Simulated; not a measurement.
# Quasiparticle gap of AlBO3 (R-3c), part 2 of 2

Aim: the quasiparticle gap of AlBO3 (R-3c), starting from HSE06.

HSE06, then G0W0 on it, plane waves, PAW. Known limits of the many-body steps: finite bands, screening cutoff and k mesh; no spin-orbit coupling in G0W0.

So far. Step 2 (HSE06 levels on the mesh and at listed points): Over mesh and listed points the gap is 7.930 eV, from k = Γ to k = (0.250, 0.250, 0.250). The least direct gap found is 8.046 eV, at k = (0.150, 0.150, 0.150). The program's warnings for this run: stress exchange threshold loose; stress scf threshold loose.

In doubt: masses and optical values from hybrid runs of this build are listed as unsure (step 3), which bears on the screening that GW takes from such a start.

**3. The quasiparticle correction**

G0W0 replaces the xc potential by a self-energy built once from the orbitals of the start. Levels are corrected in the window of bands that the input names, at points of the mesh.

This step: G0W0 on HSE06, plane waves, PAW.

Contents of input.yaml:

```yaml
crystal:
  lattice:
    - [2.2319, 1.2885880658, 4.5816666667]
    - [-2.2319, 1.2885880658, 4.5816666667]
    - [0.0, -2.5771761316, 4.5816666667]
  atoms:
    - { symbol: Al, position: [0.0, 0.0, 0.0] }
    - { symbol: Al, position: [0.5, 0.5, 0.5] }
    - { symbol: B, position: [0.25, 0.25, 0.25] }
    - { symbol: B, position: [0.75, 0.75, 0.75] }
    - { symbol: O, position: [0.94098, 0.55902, 0.25] }
    - { symbol: O, position: [0.25, 0.94098, 0.55902] }
    - { symbol: O, position: [0.55902, 0.25, 0.94098] }
    - { symbol: O, position: [0.05902, 0.44098, 0.75] }
    - { symbol: O, position: [0.75, 0.05902, 0.44098] }
    - { symbol: O, position: [0.44098, 0.75, 0.05902] }
kpoints:
  mp_grid: { grid: [4, 4, 4] }
hamiltonian:
  xc: hse06
scf:
  occupations: { method: fixed }
gw:
  n_empty_bands: 329
  ecut_chi: 150.0
  qp_bands: [v3, c3]
  qp_kpoints: band_edges
  screening: { model: contour_deformation }
```

Started as:

```bash
> dft run input.yaml --threads 3 --pin off --max-ram 64512MiB --backend cuda --events-out ev --progress --plain --runs-dir out --devices 1 --max-vram 24GiB  # rebuilt from the run's record
```

Numbers of over 12 decimals in the logs are rounded to 6 here.

Output:

```text
GPUs: using 1 of 1 available (devices: 1).
[...]
GPU FFT provider: cuFFT
GPU libraries: cuBLAS 13.8.1, cuFFT 12.4.0, cuSOLVER 12.3.2
Crystal: 10 atoms, lattice volume = 79.061 Å³
Basis set: ecut = 420 eV, 1539 PW (Γ)
Bands: 34, of which v1, the nominal top of the filled ones, is band 24 counted from 1 (23 counted from 0)
Symmetry: 12 space group operations
[...]
k-points: 13 of 64
[...]
GPU buffer pool allocated for 46656 grid points (all kernels)
[...]
SCF iter   1: F=—  HF=-4803.403446 eV  |F-HF|=—  |Δ(HF+E_count)|=         —  Δρ=1.52e-3  dr2=5.27e-4  ethr=1.77e-3  ⟨swp⟩=2.0  Hψ=3255  notcnv=0
[...]
SCF iter   2: F=-4803.405840 eV  HF=-4803.405272 eV  |F-HF|=5.68e-4  |Δ(HF+E_count)|=   1.83e-3  Δρ=8.07e-4  dr2=1.25e-4  ethr=1.10e-6  ⟨swp⟩=5.3  Hψ=1612  notcnv=0  defer=1
SCF 1 stopped early in 2 iterations: F = -4803.405840 eV  dr2 = 1.25e-4
[...]
GPU FFT provider: cuFFT
GPU libraries: cuBLAS 13.8.1, cuFFT 12.4.0, cuSOLVER 12.3.2
[...]
GPU buffer pool allocated for 46656 grid points (all kernels)
[...]
Frozen-core exchange: fock
SCF iter   1: F=—  HF=-4804.072236 eV  |F-HF|=—  |Δ(HF+E_count)|=         —  Δρ=8.86e-3  dr2=4.06e-2  ethr=2.61e-6  ⟨swp⟩=8.1  Hψ=2436  notcnv=0
[...]
SCF iter   6: F=-4804.072094 eV  HF=-4804.072094 eV  |F-HF|=1.59e-7  |Δ(HF+E_count)|=   8.98e-6  Δρ=3.10e-5  dr2=1.57e-6  ethr=4.11e-8  ⟨swp⟩=3.1  Hψ=1302  notcnv=0
SCF 2 stopped early in 6 iterations: F = -4804.072094 eV  dr2 = 1.57e-6
[...]
hybrid outer 1: dexx = +1.781e-2 eV, tail = 2.64e-5 eV
GPU FFT provider: cuFFT
GPU libraries: cuBLAS 13.8.1, cuFFT 12.4.0, cuSOLVER 12.3.2
GPU buffer pool allocated for 46656 grid points (all kernels)
[...]
Frozen-core exchange: fock
SCF iter   1: F=—  HF=-4804.072323 eV  |F-HF|=—  |Δ(HF+E_count)|=         —  Δρ=4.13e-5  dr2=5.46e-7  ethr=2.75e-7  ⟨swp⟩=3.9  Hψ=1063  notcnv=0
[...]
SCF iter   3: F=-4804.072324 eV  HF=-4804.072324 eV  |F-HF|=1.13e-8  |Δ(HF+E_count)|=   1.04e-7  Δρ=6.37e-6  dr2=1.39e-8  ethr=2.63e-11  ⟨swp⟩=3.2  Hψ=2280  notcnv=0
SCF 3 converged in 3 iterations: F = -4804.072324 eV  dr2 = 1.39e-8
[...]
NSCF: frozen V_eff on 13 k-points
Exchange-term sweep: 0 of 13 (spin, k) points
Exchange-term sweep: 1 of 13 (spin, k) points
Exchange-term sweep: 2 of 13 (spin, k) points
Exchange-term sweep: 3 of 13 (spin, k) points
Exchange-term sweep: 4 of 13 (spin, k) points
Exchange-term sweep: 5 of 13 (spin, k) points
Exchange-term sweep: 6 of 13 (spin, k) points
Exchange-term sweep: 7 of 13 (spin, k) points
Exchange-term sweep: 8 of 13 (spin, k) points
Exchange-term sweep: 9 of 13 (spin, k) points
Exchange-term sweep: 10 of 13 (spin, k) points
Exchange-term sweep: 11 of 13 (spin, k) points
Exchange-term sweep: 12 of 13 (spin, k) points
Exchange-term sweep: 13 of 13 (spin, k) points
G₀W₀ screening: q 1/13
[... further progress lines ...]
[...]
Free energy (F): -4804.072324 eV
Frozen-core exchange: fock
[...]
Internal energy: -4804.072324 eV  (E = F + TS)
E sigma→0 (E₀):  -4804.072324 eV
Fermi energy:    5.998495 eV
[...]
--- Band table (eV; the first three rows and the last of 13) ---
  k-point 0: bands = [... 20 lower, 4.8718, 5.1204, 5.9985, 5.9985, 14.1673, 14.4828, 16.8095, 19.1484, ... 2 higher]
  k-point 1: bands = [... 20 lower, 4.6603, 5.1851, 5.4247, 5.8567, 14.4126, 15.6605, 15.9562, 18.6205, ... 2 higher]
  k-point 2: bands = [... 20 lower, 4.5403, 4.5403, 5.6791, 5.6791, 14.9605, 14.9605, 17.7366, 17.7366, ... 2 higher]
  k-point 12: bands = [... 20 lower, 5.3283, 5.3283, 5.3283, 5.3283, 14.5444, 14.5444, 17.3901, 17.3901, ... 2 higher]
  guard bands above this table: 4 of the run's 34 bands. The solve was not asked for them (output.publish_guard_bands: true or output.eigenvalues: true publishes all)
--- G₀W₀: contour deformation, 5 samples at zero and on the imaginary axis and 2 off it, 64 q-points, 329 empty bands' worth ---
  eigenvalues of the whole cell's RPA ε∞ on this k-mesh (on a slab, of 1 + 4πα/V) = 2.5465, 2.7582, 2.7582; static W/v taken at q = 0 is 0.370797
  bands read: the sum over 353 bands ends inside a degenerate multiplet in 4 slots, whose members it reads at an even weight; the widest, k=12: bands 353 to 356 (counted from 1) at 1/4 each
  gw.qp_kpoints: band_edges: 12 of 13 stored k-points solved, in 1 pass; an edge of the gap read off the rows below is read off those points alone
    valence top: of the k-points left out ik 6 came nearest to being solved in a further pass, in band 24 (counted from 1, as in the quasiparticle table): it holds the edge there only if its correction is more favourable than any solved in that band by at least 0.553 eV; those differ by 0.070 eV
    conduction bottom: of the k-points left out ik 6 came nearest to being solved in a further pass, in band 25 (counted from 1, as in the quasiparticle table): it holds the edge there only if its correction is more favourable than any solved in that band by at least 0.970 eV; those differ by 0.116 eV
    ik  band        ε_KS         Σx   Σc(E_QP)       V_xc       Z   E_QP_lin       E_QP  E_QP is
     0    22      5.1204   -26.2687     3.9009   -21.7328  0.8269     4.4831     4.4854  root
     0    23      5.9985   -27.4731     4.0043   -22.9149  0.8296     5.4430     5.4446  root
     0    24      5.9985   -27.4731     4.0043   -22.9149  0.8296     5.4430     5.4446  root
     0    25     14.1673    -7.2713    -4.2270   -12.4274  0.8629    15.1000    15.0964  root
     0    26     14.4828   -10.6483    -3.9260   -15.5920  0.8690    15.5043    15.5005  root
     0    27     16.8095    -8.4636    -4.7215   -14.3436  0.8476    17.9753    17.9679  root
     1    22      5.1851   -26.6370     3.9786   -22.0303  0.8276     4.5546     4.5569  root
     1    23      5.4247   -26.7325     3.9782   -22.1444  0.8274     4.8128     4.8149  root
     1    24      5.8567   -27.2718     4.0231   -22.6767  0.8287     5.2830     5.2847  root
     1    25     14.4126    -7.3146    -4.2517   -12.5041  0.8626    15.3541    15.3504  root
     1    26     15.6605   -10.9747    -3.9859   -16.0617  0.8647    16.7663    16.7616  root
     1    27     15.9562    -8.1055    -4.4610   -13.6459  0.8573    17.0411    17.0356  root
     2    22      4.5403   -26.4082     3.9983   -21.7118  0.8282     3.8394     3.8422  root
     2    23      5.6791   -27.0338     4.0341   -22.4021  0.8279     5.0795     5.0815  root
     2    24      5.6791   -27.0338     4.0341   -22.4021  0.8279     5.0795     5.0815  root
     2    25     14.9605    -7.5118    -4.3057   -12.7962  0.8630    15.9433    15.9392  root
     2    26     14.9605    -7.5118    -4.3057   -12.7962  0.8630    15.9433    15.9392  root
     2    27     17.7366   -10.1968    -4.3224   -15.7077  0.8600    18.9317    18.9252  root
     3    22      5.0293   -26.3819     3.9292   -21.8105  0.8277     4.3849     4.3872  root
     3    23      5.5271   -27.0554     4.0147   -22.4307  0.8292     4.9151     4.9171  root
     3    24      5.5399   -26.8940     4.0148   -22.2835  0.8274     4.9421     4.9441  root
     3    25     14.3678    -7.3684    -4.2365   -12.5448  0.8636    15.3114    15.3077  root
     3    26     15.9592   -10.9965    -4.0248   -16.1363  0.8624    17.0792    17.0741  root
     3    27     16.0694    -8.1681    -4.4987   -13.7568  0.8551    17.1652    17.1594  root
     4    22      4.9387   -26.6093     3.9511   -21.9983  0.8290     4.2763     4.2787  root
     4    23      5.4183   -26.9155     4.0433   -22.2393  0.8284     4.7832     4.7854  root
     4    24      5.6520   -26.9955     4.0233   -22.3761  0.8279     5.0539     5.0559  root
     4    25     15.0272    -7.6182    -4.3329   -12.9397  0.8594    16.0202    16.0158  root
     4    26     15.4204    -7.8321    -4.3653   -13.2214  0.8597    16.4493    16.4445  root
     4    27     17.1939   -10.1480    -4.2025   -15.4914  0.8632    18.3404    18.3348  root
     5    22      4.9766   -26.4490     3.9752   -21.8306  0.8271     4.3312     4.3335  root
     5    23      5.5622   -26.9683     4.0231   -22.3330  0.8283     4.9479     4.9500  root
     5    24      5.7237   -27.0866     4.0152   -22.4825  0.8281     5.1329     5.1348  root
     5    25     14.7178    -7.4376    -4.2729   -12.6705  0.8627    15.6817    15.6778  root
     5    26     15.6663    -8.1382    -4.4107   -13.6115  0.8567    16.7342    16.7289  root
     5    27     16.8197   -10.4869    -4.1417   -15.7869  0.8638    17.9836    17.9780  root
     7    22      4.9818   -27.0792     3.9665   -22.4600  0.8309     4.3268     4.3291  root
     7    23      5.7958   -27.3444     3.9949   -22.7734  0.8298     5.2179     5.2197  root
     7    24      5.7958   -27.3444     3.9949   -22.7734  0.8298     5.2179     5.2197  root
     7    25     13.9283    -6.8412    -4.2699   -12.0022  0.8686    14.8226    14.8194  root
[...]
11    22      4.8781   -26.5736     3.9599   -21.9431  0.8291     4.2050     4.2075  root
    11    23      5.4229   -26.8158     4.0073   -22.1843  0.8282     4.7966     4.7987  root
    11    24      5.4229   -26.8158     4.0073   -22.1843  0.8282     4.7966     4.7987  root
    11    25     15.2930    -7.6871    -4.3733   -13.0675  0.8586    16.3047    16.3001  root
    11    26     15.2930    -7.6871    -4.3733   -13.0675  0.8586    16.3047    16.3001  root
    11    27     17.8963    -9.8829    -4.3140   -15.3852  0.8614    19.0910    19.0846  root
    12    22      5.3283   -27.1263     3.9765   -22.5257  0.8304     4.7022     4.7043  root
    12    23      5.3283   -27.1263     3.9765   -22.5257  0.8304     4.7022     4.7043  root
    12    24      5.3283   -27.1263     3.9765   -22.5257  0.8304     4.7022     4.7043  root
    12    25     14.5444    -6.5560    -4.3998   -11.8671  0.8667    15.4592    15.4557  root
    12    26     14.5444    -6.5560    -4.3998   -11.8671  0.8667    15.4592    15.4557  root
    12    27     17.3901   -11.0481    -4.2859   -16.5207  0.8557    18.5833    18.5768  root
```

The job ended after 43 s (1 × NVIDIA H100 80GB HBM3 (shared by 3 runs) with 3 threads of AMD EPYC 7R13 (Zen 3), shared host; peak memory 1.8 GiB; 61 s of CPU time).

This step gave:

| Item | Value |
| --- | --- |
| bands summed | 353 |
| RPA ε∞ on this mesh (eigenvalues) | 2.546, 2.758, 2.758 |
| plane waves in the screening matrix | 333 |
| q-points in the mesh | 64 |
| G0W0 gap over the corrected points | 9.375 eV |
| k of the valence top | 0, 0, 0 |
| k of the conduction bottom | 0.25, 0.25, 0.25 |
| starting gap on the mesh | 7.930 eV |
| Z at the valence top | 0.8296 |
| Z at the conduction bottom | 0.8686 |
| least direct G0W0 gap over the corrected points | 9.600 eV |

Over 12 of 13 irreducible mesh points the G0W0 gap is 9.375 eV, from k = Γ to k = (0.250, 0.250, 0.250). The HSE06 gap of this run on the mesh is 7.930 eV. The two states that bound the G0W0 gap lie that far apart at the start, so the correction of the gap is 9.375 − 7.930 = +1.445 eV.

Labels follow the order of the start: v1 is the top filled band, c1 the lowest empty one; levels that stay degenerate share a row, the window can cut a multiplet, doubted levels are not marked in this list, bands outside the window were not corrected, and the list may be a part of the corrected levels. Levels before and after the correction, in eV, zero at the valence-band top of each column:

```
       conduction bottom  valence top
HSE06               7.93         0.00
 G0W0               9.37         0.00
```

```
                        level  occupation  energy (eV)
HSE06                    Γ v3           2       -0.878
HSE06                 Γ v2-v1           2        0.000
HSE06                    Γ c1           0        8.169
HSE06                    Γ c2           0        8.484
HSE06                    Γ c3           0       10.811
HSE06     (0.25 0.25 0.25) v3           2       -1.017
HSE06  (0.25 0.25 0.25) v2-v1           2       -0.203
HSE06     (0.25 0.25 0.25) c1           0        7.930
HSE06     (0.25 0.25 0.25) c2           0        9.631
HSE06     (0.25 0.25 0.25) c3           0        9.968
 G0W0                    Γ v3           2       -0.959
 G0W0                 Γ v2-v1           2        0.000
 G0W0                    Γ c1           0        9.652
 G0W0                    Γ c2           0       10.056
 G0W0                    Γ c3           0       12.523
 G0W0     (0.25 0.25 0.25) v3           2       -1.115
 G0W0  (0.25 0.25 0.25) v2-v1           2       -0.225
 G0W0     (0.25 0.25 0.25) c1           0        9.375
 G0W0     (0.25 0.25 0.25) c2           0       11.289
 G0W0     (0.25 0.25 0.25) c3           0       11.567
```

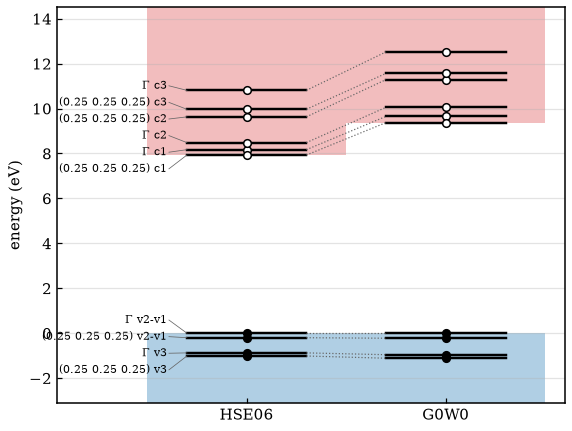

Levels before and after the correction. Shaded: valence and conduction bands. Filled marks are occupied levels, open marks empty ones.

The parts of the quasiparticle energy for the two states that bound the G0W0 gap, in eV on the run's own scale (QP = start + Σx + Σc − Vxc, with Σc at the quasiparticle energy):

```
             edge                      k  band   start       Σx      Σc      Vxc      Z      QP
      valence top                      Γ    23   5.998  −27.473   4.004  −22.915  0.830   5.445
conduction bottom  (0.250, 0.250, 0.250)    25  13.928   −6.841  −4.270  −12.002  0.869  14.819
```

For a hybrid start, Vxc holds its share of exact exchange.

**4. Side by side**

Each gap is the least one over the points named; times are wall times on shared hosts, not benchmarks. A G0W0 time includes the run's own self-consistent start. Runs with listed points see these and the mesh alone, so an edge that moves elsewhere is missed.

```
     level   mesh       files, cutoff  bands summed, screening                            points  gap (eV)  valence top      conduction bottom  least direct gap (eV)  time
     HSE06  4×4×4  soft_2 PAW, 420 eV                        -            mesh and listed points     7.930            Γ  (0.250, 0.250, 0.250)                  8.046  23 s
G0W0@HSE06  4×4×4  soft_2 PAW, 420 eV              353, 150 eV  12 of 13 irreducible mesh points     9.375            Γ  (0.250, 0.250, 0.250)                  9.600  43 s
```

**5. What came out**

```
HSE06 gap over mesh and listed points                : 7.930 eV, from k = Γ to k = (0.250, 0.250, 0.250)
G0W0@HSE06 gap over 12 of 13 irreducible mesh points : 9.375 eV, from k = Γ to k = (0.250, 0.250, 0.250)
GW settings                                          : 4×4×4 mesh, 329 empty bands, screening to 150 eV
known limits                                         : finite bands, screening cutoff and k mesh; no spin-orbit coupling in G0W0
```

What this shows: Over 12 of 13 irreducible mesh points the G0W0 gap is 9.375 eV, from k = Γ to k = (0.250, 0.250, 0.250). The HSE06 gap of this run on the mesh is 7.930 eV. The two states that bound the G0W0 gap lie that far apart at the start, so the correction of the gap is 9.375 − 7.930 = +1.445 eV. The valence state moves by 5.445 − 5.998 = −0.553 eV and the conduction state by 14.819 − 13.928 = +0.891 eV, on the run's own scale; how far single levels stand from their limit in bands is not shown. Both edges that HSE06 shows over mesh and listed points lie at k points where levels were corrected. Levels at other points were not corrected, so a lower G0W0 gap elsewhere in the zone is not ruled out. No second run with other bands and screening cutoff is shown, so the distance to the basis limit is not known. On another start, G0W0@PBE runs of this series (4×4×4 mesh, soft_2 PAW; not shown as steps) give 8.447 eV with 140 bands and 75 eV and 8.560 eV with 353 bands and 150 eV. G0W0 on other starts in this series, not shown as steps and not all at these settings: 8.560 eV on PBE (4×4×4, soft_2 PAW, 353 bands, 150 eV) and 8.559 eV on LDA (4×4×4, soft_2 PAW, 353 bands, 150 eV). The G0W0 runs are scalar-relativistic. No pair of G0W0 runs that differ in the mesh alone is shown (4×4×4 is a supercell whose nearest images lie 18 Å apart), so the error from the mesh is not known here. G0W0 is shown with one set of atomic data (soft_2 PAW), so the error from the files is not known here.

[Paths, hosts, dates, memory and timing lines, banners, echoed tables and standing remarks are left out of the program output.]

[Logs are printed without paths, hosts, clocks, repeated set-up lines and the standing remarks that a program may print on its own settings, such as how far it seeks lower states.]

[Runs of the session that timed out or met a known fault of the program may be left out.]

[Cells called generated may have been cut or substituted from an entry of the Crystallography Open Database or the Materials Project.]

[Hosts, paths, dates, database ids (printed as entryN), source tags and the programs' standing remarks are cut or masked in the printed files.]

[Where an RPA ε∞ is given, it is that of the G0W0 mesh and is not shown converged in it. Names of k-points follow the symmetry that the program found, which can be lower than the space group named. Band edges on a path are those of the sampled points; other points can move an edge, and change direct to indirect where valleys lie close.]

[Hybrid gaps are those of their k-mesh and are not shown converged in it.]
